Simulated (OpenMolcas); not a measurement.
# C2H5Cl (chloroethane) at r2SCAN0/pcseg-1

We compute a single-point energy of C2H5Cl (chloroethane). 

The calculation is run with OpenMolcas 26.06.

3 further runs of the same task are left out: 3 set aside as unsound or not needed.

**What was measured.**

NIST CCCBDB quotes, for the gas: dipole moment 2.05 D.

The results are compared with them further down.

## 1. Starting point

C2H5Cl has 8 atoms, charge 0, and is taken as a singlet. SMILES: `CCCl`. The shape is that of a PBE0-D4/def2-TZVP optimisation.

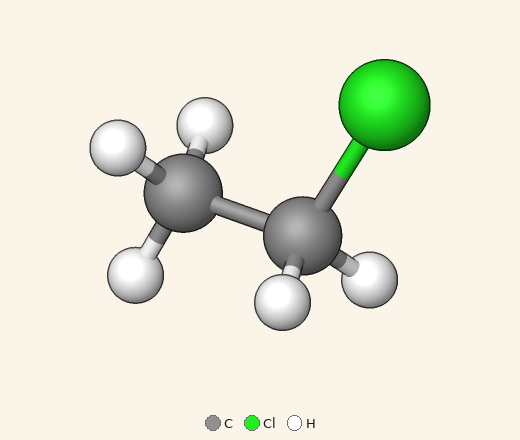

Viewed from a chosen angle; carbon grey, chlorine green, hydrogen white.

## 2. A single-point energy at r2SCAN0/pcseg-1

job.inp

```
&GATEWAY
 BasLib
 $CurrDir
 Coord
 8
 bohr
 C     -0.83716757     1.10700156    -0.58766703
 C      0.52354862    -1.17002393     0.44811076
 Cl     3.52775963    -0.32968162     1.74512428
 H     -2.66320992     0.52832963    -1.36470352
 H      0.25520751     2.00112548    -2.09026386
 H     -1.17274514     2.50394381     0.89098697
 H      0.89765770    -2.57195505    -1.01240187
 H     -0.53105084    -2.06872098     1.97083317
 Basis
 pcseg-1
 Group
 NoSym

&SEWARD

&SCF
 KSDFT
 HYB_MGGA_XC_R2SCAN0
 Thresholds
 1e-07 0.0001 0.0001 0.001
 PrOrbitals
 0
```

The basis set pcseg-1 is read from a file made from the Basis Set Exchange's data (not shown).

Run with:

```console
$ export MOLCAS_MEM=1860
$ pymolcas job.inp > job.log
```

What it wrote:

```text
--- Start Module: gateway ---
[...]
--- Stop Module: gateway /rc=_RC_ALL_IS_WELL_ ---
--- Start Module: seward ---
[...]
      Basis functions           71
--- Stop Module: seward /rc=_RC_ALL_IS_WELL_ ---
[...]
--- Start Module: scf ---
[...]
       Convergence after   9 Iterations
[...]
::    Total KS-DFT energy                            -539.2911011920
[...]
      Total spin, S                                     0.0000000000
[...]
      Total electronic charge=   34.000000
      Total            charge=   -0.000000
[...]
      Dipole Moment (debye):
      Origin of the operator (angstrom)=    0.9620   -0.0983    0.4773
                   X= -2.0858E+00               Y= -3.6209E-01               Z= -9.3783E-01           Total=  2.3154E+00
      Quadrupole Moment (debye*angstrom):
[...]
--- Stop Module: scf /rc=_RC_ALL_IS_WELL_ ---
[...]
```

Run time: 6.6 s. Hardware: 1 thread of Arm Neoverse V2, shared host; peak memory 0.42 GiB.

## 3. Summary of results

At r2SCAN0/pcseg-1:

```
     quantity          value
 total energy  -539.29110 Eh
dipole moment         2.32 D
  HOMO energy       -8.62 eV
  LUMO energy        1.11 eV
HOMO–LUMO gap        9.73 eV
```

In words: Experiment gives 2.05 D for the dipole moment (NIST CCCBDB), so the computed value is 0.27 D (13 %) too high.
